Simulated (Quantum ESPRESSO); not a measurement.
## GdO: 7 runs along one coordinate

System: GdO (F-43m, 2 atoms in the cell).
Method: Kohn-Sham DFT of a periodic cell, PBEsol, SSSP 1.3 efficiency PBE, spin-polarised (Quantum ESPRESSO 7.5).

The 7 runs differ only in the geometry, by an even scaling of the cell at fixed fractional positions. The structure derives from an entry of the Crystallography Open Database.

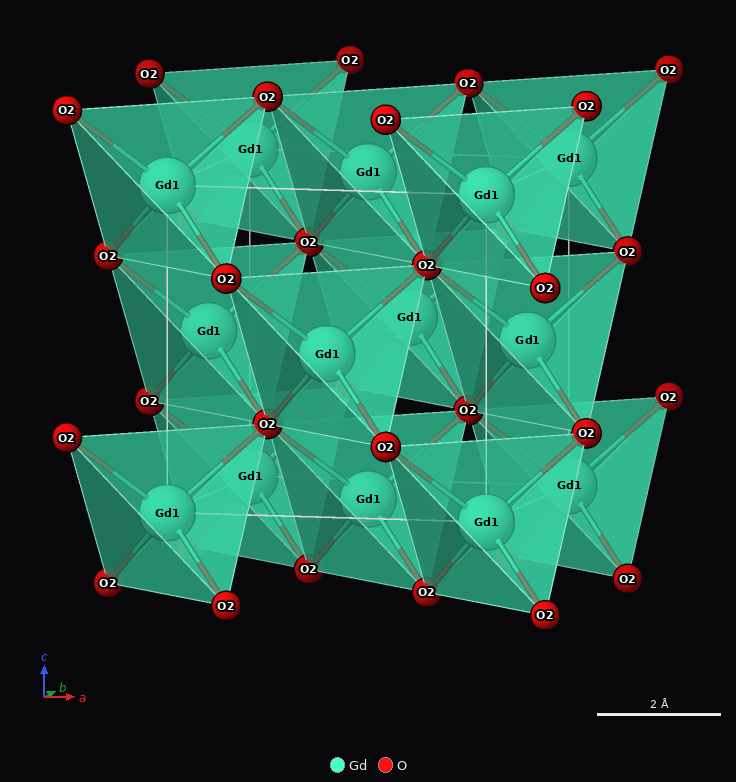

Figure 1. The structure of run 4 (polyhedral view of the cell 4 times as large as that of the calculation, set on its symmetry axes, seen slightly off an axis; polyhedra are completed across the faces of the cell; atoms are numbered from 1 in the order of the input). An atom can appear more than once, as a periodic image.

**The input of run 4**
```
&CONTROL
  calculation = 'scf'
  prefix = 'pwscf'
  outdir = './tmp'
  pseudo_dir = './pseudo'
  tprnfor = .true.
  tstress = .true.
  disk_io = 'low'
/
&SYSTEM
  ibrav = 0
  nat = 2
  ntyp = 2
  ecutwfc = 55
  ecutrho = 440
  nbnd = 22
  input_dft = 'pbesol'
  occupations = 'smearing'
  smearing = 'fd'
  degauss = 0.00367493
  nspin = 2
  starting_magnetization(1) = 0.3889
  starting_magnetization(2) = 0
/
&ELECTRONS
  conv_thr = 4d-10
  electron_maxstep = 120
  mixing_beta = 0.3
/
ATOMIC_SPECIES
Gd   157.2500 Gd.paw.z_18.atompaw.wentzcovitch.v1.2.upf
O     15.9990 O.pbe-n-kjpaw_psl.0.1.UPF
CELL_PARAMETERS angstrom
   0.0000000000    2.7000000000    2.7000000000
   2.7000000000    0.0000000000    2.7000000000
   2.7000000000    2.7000000000    0.0000000000
ATOMIC_POSITIONS crystal
Gd     0.0000000000    0.0000000000    0.0000000000
O      0.7500000000    0.7500000000    0.7500000000
K_POINTS automatic
9 9 9 0 0 0
```

**File pp_density.in of run 4**
```
&INPUTPP
  prefix = 'pwscf'
  outdir = './tmp'
  filplot = 'density.dat'
  plot_num = 0
/
&PLOT
  nfile = 1
  filepp(1) = 'density.dat'
  iflag = 3
  output_format = 6
  fileout = 'density.cube'
/
```

**File pp_potential.in of run 4**
```
&INPUTPP
  prefix = 'pwscf'
  outdir = './tmp'
  filplot = 'potential.dat'
  plot_num = 11
/
&PLOT
  nfile = 1
  filepp(1) = 'potential.dat'
  iflag = 3
  output_format = 6
  fileout = 'potential.cube'
/
```

**File pp_spin.in of run 4**
```
&INPUTPP
  prefix = 'pwscf'
  outdir = './tmp'
  filplot = 'spin.dat'
  plot_num = 6
/
&PLOT
  nfile = 1
  filepp(1) = 'spin.dat'
  iflag = 3
  output_format = 6
  fileout = 'spin.cube'
/
```

Command:
```bash
OMP_NUM_THREADS=1 mpirun -n 2 pw.x -nk 2 -in pw.in > pw.out
OMP_NUM_THREADS=1 mpirun -n 1 pp.x -in pp_density.in > pp_density.out
OMP_NUM_THREADS=1 mpirun -n 1 pp.x -in pp_potential.in > pp_potential.out
OMP_NUM_THREADS=1 mpirun -n 1 pp.x -in pp_spin.in > pp_spin.out
```

Run 2 has the same physical settings and fractional positions; its lattice vectors (Å) are:
```
   0.000000    2.663509    2.663509
   2.663509    0.000000    2.663509
   2.663509    2.663509    0.000000
```

**Results, with one run withheld**

| run | volume per atom (Å³) | free energy per atom, from the lowest run given (meV) | pressure (GPa) |
| --- | --- | --- | --- |
| 1 | 18.502 | 0.00 | 1.97 |
| 2 | 18.896 | ? | ? |
| 3 | 19.289 | 0.77 | −2.37 |
| 4 | 19.683 | 8.55 | −4.23 |
| 5 | 20.077 | 20.61 | −5.82 |
| 6 | 20.470 | 36.49 | −7.31 |
| 7 | 20.864 | 55.83 | −8.57 |

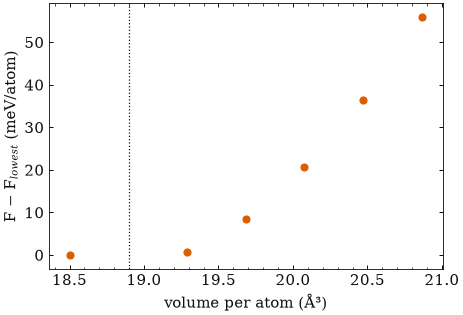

Figure 2. Free energy per atom of the runs given; the dotted line marks run 2.

What should run 2 give?

A cubic polynomial in V^(−2/3) (the Birch–Murnaghan form), fitted to the 6 runs given, misses them by at most 0.01 meV per atom. With x = V^(−2/3) − 0.13669 Å⁻², it reads F = 11.36 − 6129.2 x + 6.8683e+05 x² + 3.7515e+05 x³ (meV per atom). At run 2 it gives −2.26 meV per atom, and the run itself gives −2.26. The slope of the fit gives a pressure −dF/dV of −0.20 GPa there, and the run prints −0.27 GPa. The two needn't agree exactly: the fit is approximate, and the printed stress is taken on a finite basis. The fit has its minimum at 18.860 Å³ per atom, where V d²F/dV² gives 104 GPa: the bulk modulus at this level, since symmetry fixes the shape and the positions.

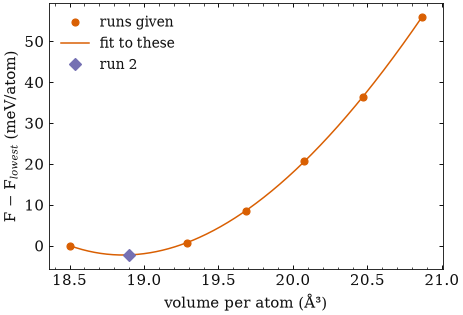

Figure 3. The fit and the withheld run.

**Some lines of the output (run 2)**
```
[...]
     total energy              =    -717.81268193 Ry
     total energy              =    -717.81276023 Ry
     total energy              =    -717.81277502 Ry
     total energy              =    -717.81278838 Ry
     total energy              =    -717.81278868 Ry
     total energy              =    -717.81278922 Ry
     total energy              =    -717.81278939 Ry
     total energy              =    -717.81278943 Ry
     total energy              =    -717.81278944 Ry
     the Fermi energy is    13.0162 ev
!    total energy              =    -717.81278944 Ry
     The total energy is F=E-TS. E is the sum of the following terms:
     Computing stress (Cartesian axis) and pressure
          total   stress  (Ry/bohr**3)                   (kbar)     P=       -2.74
```

Notes: Further notes kept with the run: potentials made for another functional. Points of doubt noted for this run: potentials made for another functional.

Timing: 7 timed runs behind this (PBEsol single point; inputs of 2 atoms) took 64 to 79 s of wall time each (median 69 s), on 2 MPI ranks of Arm Neoverse V2. The hosts were shared with other jobs.
